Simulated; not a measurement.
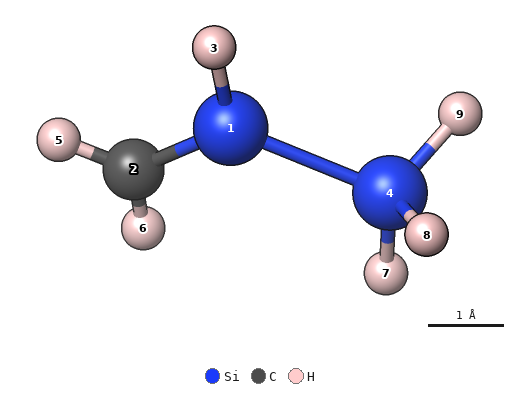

*The starting structure (ball-and-stick view, seen at a tilt; atoms are numbered from 1 in the order of the input).*

**CH₆Si₂: geometry relaxation**

The run: geometry relaxation of CH₆Si₂. Method and program: RKS PBE0-D4/def2-TZVP.

Figures and captions count atoms from 1; the log counts them from 0 in places.

## Input
```yaml
crystal:
  periodic: [false, false, false]
  atoms:
    - {symbol: Si, position_ang: [-0.228409, 1.588546, 0.023700]}
    - {symbol: C, position_ang: [0.686673, 1.430553, -1.408809]}
    - {symbol: H, position_ang: [0.229971, 2.510025, 1.092792]}
    - {symbol: Si, position_ang: [-2.166253, 0.357511, 0.368209]}
    - {symbol: H, position_ang: [1.601571, 1.984224, -1.588318]}
    - {symbol: H, position_ang: [0.381303, 0.764105, -2.207902]}
    - {symbol: H, position_ang: [-2.417762, -0.454626, -0.849428]}
    - {symbol: H, position_ang: [-3.324286, 1.257124, 0.616784]}
    - {symbol: H, position_ang: [-2.007564, -0.538507, 1.544374]}
basis:
  gaussian: {orbitals: def2-TZVP}
hamiltonian: {xc: pbe0, dispersion: d4}
relax: {f_tol: 0.005, max_steps: 200}
```

Launch command:
```bash
dft run in.yaml --threads 8 --pin off --events-out ev --progress --plain --max-ram 19148MiB
```

## The program's output
```
Functional definition: PBE0
  name "PBE0"
  cite "Adamo & Barone, J. Chem. Phys. 110, 6158 (1999) doi:10.1063/1.478522"
  cite "Perdew, Burke & Ernzerhof, Phys. Rev. Lett. 77, 3865 (1996) doi:10.1103/PhysRevLett.77.3865"
  parent pbe
  parameter a = 0.25
  parameter kappa = 0.804
  parameter beta = 0.06672455060314922
  exchange = (1 - a)*pbe_x(kappa = kappa, mu = beta*pi^2/3) + a*exact_x
  correlation = pbe_c(beta = beta)
980 factors; their error is unknown
mean field evaluation 1: about -16872.4016 eV, gradient 5.8e1 eV
mean field evaluation 2: about -16852.6954 eV, gradient 8.7e1 eV
mean field evaluation 4: about -16881.0165 eV, gradient 4.4e0 eV
mean field evaluation 8: about -16881.0776 eV, gradient 1.4e-1 eV
mean field evaluation 16: about -16881.1406 eV, gradient 2.1e-4 eV
mean field -16881.14058054 eV, -620.3704738866 hartree, gradient 1.7e-5 eV, S^2 0.000000; 0 other end points of the search recorded, 0 dependent functions left out
the calculation of the forces begins
reference -16881.14061452 eV, -620.3704751356 hartree; 20, 20 occupied and 121, 121 virtual orbitals, 980 factors
relax step   1: F+E_penalty+E_count = -16881.29600088 eV  Δ(F+E_penalty+E_count) = +0.000e0 eV  max|allowed force component| = 2.171e-2 eV/Å  Δτ_max = 0.0000 Å  (27 SCF iters, accepted)
these checks for a lower state are left out or cut short: starts, cluster_reference, orbital_swaps, neighbouring_geometries, increment
980 factors; their error is unknown
mean field -16881.14069905 eV, -620.3704782420 hartree, gradient 1.5e-5 eV, S^2 0.000000; 0 other end points of the search recorded, 0 dependent functions left out
the calculation of the forces begins
reference -16881.14073304 eV, -620.3704794911 hartree; 20, 20 occupied and 121, 121 virtual orbitals, 980 factors
relax step   2: F+E_penalty+E_count = -16881.29603944 eV  Δ(F+E_penalty+E_count) = -3.857e-5 eV  max|allowed force component| = 1.988e-2 eV/Å  Δτ_max = 0.0105 Å  (30 SCF iters, accepted)
these checks for a lower state are left out or cut short: starts, cluster_reference, orbital_swaps, neighbouring_geometries, increment
980 factors; their error is unknown
mean field evaluation 32: about -16881.1408 eV, gradient 1.5e-5 eV
mean field -16881.14081528 eV, -620.3704825132 hartree, gradient 1.5e-5 eV, S^2 0.000000; 0 other end points of the search recorded, 0 dependent functions left out
the calculation of the forces begins
reference -16881.14084927 eV, -620.3704837623 hartree; 20, 20 occupied and 121, 121 virtual orbitals, 980 factors
relax step   3: F+E_penalty+E_count = -16881.29617244 eV  Δ(F+E_penalty+E_count) = -1.330e-4 eV  max|allowed force component| = 1.068e-2 eV/Å  Δτ_max = 0.0064 Å  (30 SCF iters, accepted)
these checks for a lower state are left out or cut short: starts, cluster_reference, orbital_swaps, neighbouring_geometries, increment
980 factors; their error is unknown
mean field -16881.14082561 eV, -620.3704828929 hartree, gradient 1.4e-5 eV, S^2 0.000000; 0 other end points of the search recorded, 0 dependent functions left out
the calculation of the forces begins
reference -16881.14085960 eV, -620.3704841420 hartree; 20, 20 occupied and 121, 121 virtual orbitals, 980 factors
relax step   4: F+E_penalty+E_count = -16881.29619366 eV  Δ(F+E_penalty+E_count) = -2.123e-5 eV  max|allowed force component| = 6.251e-3 eV/Å  Δτ_max = 0.0026 Å  (21 SCF iters, accepted)
these checks for a lower state are left out or cut short: starts, cluster_reference, orbital_swaps, neighbouring_geometries, increment
980 factors; their error is unknown
mean field -16881.14083457 eV, -620.3704832222 hartree, gradient 1.1e-5 eV, S^2 0.000000; 0 other end points of the search recorded, 0 dependent functions left out
the calculation of the forces begins
reference -16881.14086856 eV, -620.3704844713 hartree; 20, 20 occupied and 121, 121 virtual orbitals, 980 factors
relax step   5: F+E_penalty+E_count = -16881.29621208 eV  Δ(F+E_penalty+E_count) = -1.842e-5 eV  max|allowed force component| = 1.603e-3 eV/Å  Δτ_max = 0.0040 Å  (23 SCF iters, accepted)
these checks for a lower state are left out or cut short: starts, cluster_reference, orbital_swaps, neighbouring_geometries, increment
980 factors; their error is unknown
mean field -16881.14084086 eV, -620.3704834533 hartree, gradient 1.1e-5 eV, S^2 0.000000; 0 other end points of the search recorded, 0 dependent functions left out
the calculation of the forces begins
reference -16881.14087485 eV, -620.3704847025 hartree; 20, 20 occupied and 121, 121 virtual orbitals, 980 factors
relax step   6: F+E_penalty+E_count = -16881.29622499 eV  Δ(F+E_penalty+E_count) = -1.291e-5 eV  max|allowed force component| = 2.132e-3 eV/Å  Δτ_max = 0.0037 Å  (23 SCF iters, accepted)
these checks for a lower state are left out or cut short: starts, cluster_reference, orbital_swaps, neighbouring_geometries, increment
980 factors; their error is unknown
mean field -16881.14085420 eV, -620.3704839435 hartree, gradient 1.5e-5 eV, S^2 0.000000; 0 other end points of the search recorded, 0 dependent functions left out
the calculation of the forces begins
reference -16881.14088820 eV, -620.3704851929 hartree; 20, 20 occupied and 121, 121 virtual orbitals, 980 factors
relax step   7: F+E_penalty+E_count = -16881.29624901 eV  Δ(F+E_penalty+E_count) = -2.402e-5 eV  max|allowed force component| = 5.559e-3 eV/Å  Δτ_max = 0.0091 Å  (31 SCF iters, accepted)
these checks for a lower state are left out or cut short: starts, cluster_reference, orbital_swaps, neighbouring_geometries, increment
980 factors; their error is unknown
mean field evaluation 64: about -16881.1409 eV, gradient 1.5e-5 eV
mean field -16881.14086765 eV, -620.3704844379 hartree, gradient 1.5e-5 eV, S^2 0.000000; 0 other end points of the search recorded, 0 dependent functions left out
the calculation of the forces begins
reference -16881.14090165 eV, -620.3704856873 hartree; 20, 20 occupied and 121, 121 virtual orbitals, 980 factors
relax step   8: F+E_penalty+E_count = -16881.29626271 eV  Δ(F+E_penalty+E_count) = -1.370e-5 eV  max|allowed force component| = 4.992e-3 eV/Å  Δτ_max = 0.0081 Å  (31 SCF iters, accepted)
```

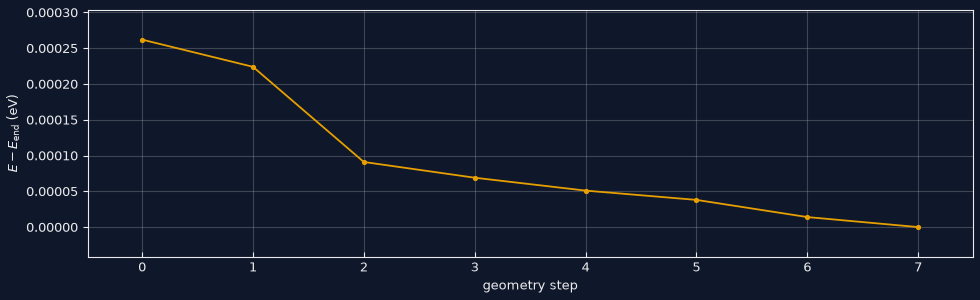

*Progress of the relaxation, step by step (the first geometry is step 0 here and step 1 in the log).*

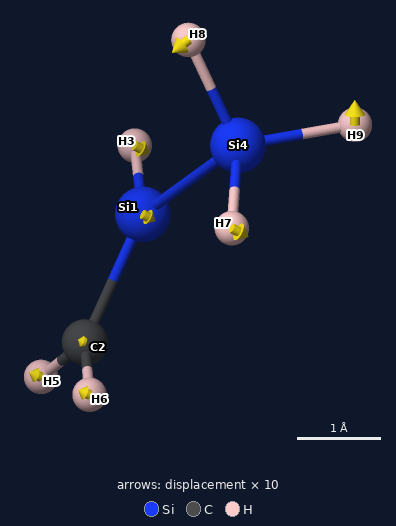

*The starting structure with the displacements as yellow arrows, magnified 10 times (ball-and-stick view, seen at an oblique angle). The two geometries are laid on each other by the best rigid fit.*

Over 7 geometry steps the energy falls by next to nothing (0.0 eV). Largest force component: 0.022 eV/Å at the start, 0.005 eV/Å at the end. The atom that moves furthest after the best rigid fit is H9 (0.031 Å). By element the largest moves are H 0.031 Å, Si 0.019 Å, C 0.010 Å. (Atoms are counted from 1 in the order of the input.)

```
980 factors; their error is unknown
mean field -16881.14086765 eV, -620.3704844379 hartree, gradient 2.4e-5 eV, S^2 0.000000; 1 other end points of the search recorded, 0 dependent functions left out
the calculation of the forces begins
reference -16881.14090165 eV, -620.3704856873 hartree; 20, 20 occupied and 121, 121 virtual orbitals, 980 factors
Total energy: -16881.29629671 eV, -620.3761963506 hartree
Atom 0 at    -0.217240     1.575153     0.031174 Å, force    -0.002030     0.000602    -0.000340 eV/Å
Atom 1 at     0.681863     1.437699    -1.413320 Å, force     0.004992     0.002034     0.000916 eV/Å
Atom 2 at     0.242983     2.494125     1.101937 Å, force     0.000283    -0.001280    -0.000643 eV/Å
Atom 3 at    -2.163295     0.355575     0.370745 Å, force    -0.000966    -0.001463    -0.000005 eV/Å
Atom 4 at     1.592993     1.996744    -1.596440 Å, force    -0.001141    -0.000432     0.000172 eV/Å
Atom 5 at     0.373164     0.776055    -2.214978 Å, force    -0.001690    -0.001013    -0.000926 eV/Å
Atom 6 at    -2.402860    -0.472368    -0.839286 Å, force     0.000304     0.001653     0.002746 eV/Å
Atom 7 at    -3.320763     1.263094     0.591083 Å, force     0.000465    -0.001576    -0.000230 eV/Å
Atom 8 at    -2.031602    -0.527121     1.560488 Å, force    -0.000217     0.001473    -0.001690 eV/Å
Dipole moment:    -0.098510    -0.011682     0.109885 e Å
```

## Trajectory as extended XYZ (Å, eV, eV/Å), 8 frames, from step=1 to step=8
```
9
Properties=species:S:1:pos:R:3:forces:R:3 step=1 energy=-16881.29600
Si   -0.2284    1.5885    0.0237    0.0128  -0.0153  -0.0065
C     0.6867    1.4306   -1.4088   -0.0086   0.0025   0.0021
H     0.2300    2.5100    1.0928   -0.0033   0.0049   0.0018
Si   -2.1663    0.3575    0.3682    0.0086   0.0217   0.0042
H     1.6016    1.9842   -1.5883    0.0027   0.0040  -0.0039
H     0.3813    0.7641   -2.2079    0.0021   0.0009   0.0009
H    -2.4178   -0.4546   -0.8494   -0.0010  -0.0062  -0.0013
H    -3.3243    1.2571    0.6168    0.0000  -0.0085   0.0021
H    -2.0076   -0.5385    1.5444   -0.0134  -0.0042   0.0006
9
Properties=species:S:1:pos:R:3:forces:R:3 step=2 energy=-16881.29604
Si   -0.2234    1.5826    0.0247    0.0030   0.0042   0.0040
C     0.6866    1.4344   -1.4121    0.0011  -0.0199   0.0092
H     0.2314    2.5073    1.0928   -0.0031   0.0070  -0.0034
Si   -2.1660    0.3589    0.3699    0.0003  -0.0106   0.0007
H     1.5984    1.9929   -1.5933   -0.0005   0.0011   0.0004
H     0.3884    0.7595   -2.2067   -0.0074   0.0149  -0.0064
H    -2.4177   -0.4545   -0.8471   -0.0006  -0.0029  -0.0026
H    -3.3254    1.2568    0.6173    0.0076   0.0077  -0.0040
H    -2.0169   -0.5390    1.5459   -0.0004  -0.0015   0.0021
9
Properties=species:S:1:pos:R:3:forces:R:3 step=3 energy=-16881.29617
Si   -0.2234    1.5828    0.0253    0.0046  -0.0005   0.0021
C     0.6878    1.4320   -1.4104   -0.0107  -0.0006  -0.0016
H     0.2305    2.5092    1.0923    0.0000   0.0014   0.0000
Si   -2.1651    0.3576    0.3701   -0.0018  -0.0024   0.0001
H     1.5989    1.9911   -1.5924    0.0016  -0.0008   0.0009
H     0.3842    0.7638   -2.2088    0.0020   0.0024   0.0015
H    -2.4167   -0.4560   -0.8468    0.0002  -0.0026  -0.0022
H    -3.3230    1.2581    0.6154    0.0038   0.0034  -0.0023
H    -2.0181   -0.5397    1.5468    0.0003  -0.0004   0.0015
9
Properties=species:S:1:pos:R:3:forces:R:3 step=4 energy=-16881.29619
Si   -0.2230    1.5823    0.0260    0.0039  -0.0015   0.0007
C     0.6869    1.4325   -1.4106   -0.0063  -0.0016  -0.0003
H     0.2307    2.5093    1.0926    0.0002   0.0000   0.0004
Si   -2.1647    0.3569    0.3701   -0.0013   0.0004  -0.0003
H     1.5986    1.9911   -1.5925    0.0001   0.0008  -0.0005
H     0.3832    0.7645   -2.2090    0.0017   0.0018   0.0014
H    -2.4160   -0.4571   -0.8467    0.0006  -0.0014  -0.0011
H    -3.3213    1.2593    0.6139    0.0012   0.0010  -0.0014
H    -2.0191   -0.5399    1.5475    0.0000   0.0005   0.0011
9
Properties=species:S:1:pos:R:3:forces:R:3 step=5 energy=-16881.29621
Si   -0.2215    1.5805    0.0274    0.0014  -0.0004  -0.0003
C     0.6860    1.4333   -1.4109   -0.0014  -0.0009   0.0004
H     0.2317    2.5084    1.0935    0.0006  -0.0016   0.0003
Si   -2.1641    0.3561    0.3703   -0.0005   0.0004  -0.0007
H     1.5970    1.9927   -1.5935   -0.0009   0.0006  -0.0008
H     0.3821    0.7652   -2.2092    0.0008   0.0010   0.0006
H    -2.4145   -0.4590   -0.8460    0.0010   0.0001   0.0008
H    -3.3194    1.2611    0.6109   -0.0010  -0.0006  -0.0007
H    -2.0219   -0.5395    1.5490    0.0001   0.0014   0.0003
9
Properties=species:S:1:pos:R:3:forces:R:3 step=6 energy=-16881.29622
Si   -0.2203    1.5790    0.0285   -0.0005   0.0007  -0.0004
C     0.6851    1.4341   -1.4114    0.0016   0.0000   0.0008
H     0.2334    2.5063    1.0948    0.0008  -0.0021   0.0001
Si   -2.1638    0.3558    0.3705    0.0001  -0.0002  -0.0010
H     1.5957    1.9939   -1.5944   -0.0013   0.0001  -0.0005
H     0.3807    0.7667   -2.2099   -0.0001   0.0003  -0.0002
H    -2.4124   -0.4611   -0.8451    0.0008   0.0007   0.0019
H    -3.3189    1.2620    0.6073   -0.0014  -0.0011  -0.0005
H    -2.0242   -0.5378    1.5510    0.0000   0.0016  -0.0002
9
Properties=species:S:1:pos:R:3:forces:R:3 step=7 energy=-16881.29625
Si   -0.2182    1.5764    0.0304   -0.0029   0.0016  -0.0005
C     0.6831    1.4361   -1.4124    0.0056   0.0018   0.0012
H     0.2386    2.5001    1.0987    0.0009  -0.0023  -0.0003
Si   -2.1634    0.3556    0.3707    0.0000  -0.0015  -0.0007
H     1.5937    1.9958   -1.5959   -0.0016  -0.0004  -0.0001
H     0.3765    0.7714   -2.2124   -0.0015  -0.0009  -0.0013
H    -2.4069   -0.4671   -0.8422    0.0005   0.0016   0.0031
H    -3.3194    1.2630    0.5983   -0.0008  -0.0015  -0.0003
H    -2.0288   -0.5324    1.5562   -0.0002   0.0017  -0.0012
9
Properties=species:S:1:pos:R:3:forces:R:3 step=8 energy=-16881.29626
Si   -0.2172    1.5752    0.0312   -0.0020   0.0006  -0.0003
C     0.6819    1.4377   -1.4133    0.0050   0.0020   0.0009
H     0.2430    2.4941    1.1019    0.0003  -0.0013  -0.0006
Si   -2.1633    0.3556    0.3707   -0.0010  -0.0015   0.0000
H     1.5930    1.9967   -1.5964   -0.0011  -0.0004   0.0002
H     0.3732    0.7761   -2.2150   -0.0017  -0.0010  -0.0009
H    -2.4029   -0.4724   -0.8393    0.0003   0.0017   0.0027
H    -3.3208    1.2631    0.5911    0.0005  -0.0016  -0.0002
H    -2.0316   -0.5271    1.5605   -0.0002   0.0015  -0.0017
```

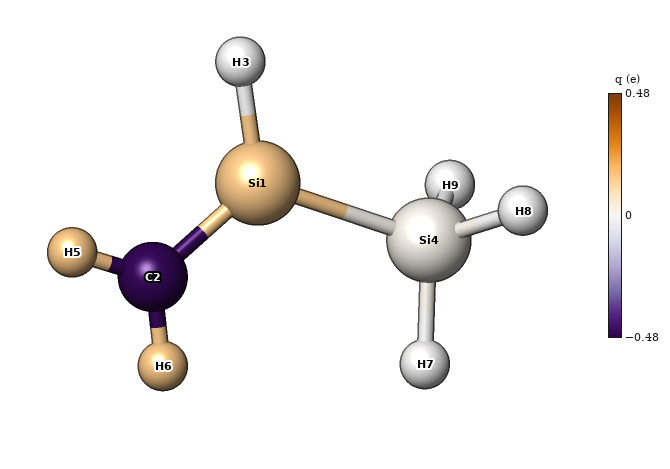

*Mulliken charges, as the colour of each atom (ball-and-stick view, seen at a tilt; atoms are numbered from 1 in the order of the input; Mulliken charges depend strongly on the basis).*

By element: Si +0.02 to +0.14, C −0.45 and H 0.00 to +0.15 e.

## Results in brief

```tsv
quantity	value
outcome	converged
total energy	−16881.2963 eV
mean-field energy	−16881.1409 eV
dispersion energy	−0.1554 eV
SCF solution under orbital rotations	stable
largest force (length of the vector) at the end	0.005 eV/Å
dipole moment	0.71 D
hardware	8 threads of Intel Xeon, 54 GiB of memory available, shared host
wall time	5.5 s (CPU time 31 s)
peak memory	0.64 GiB
```
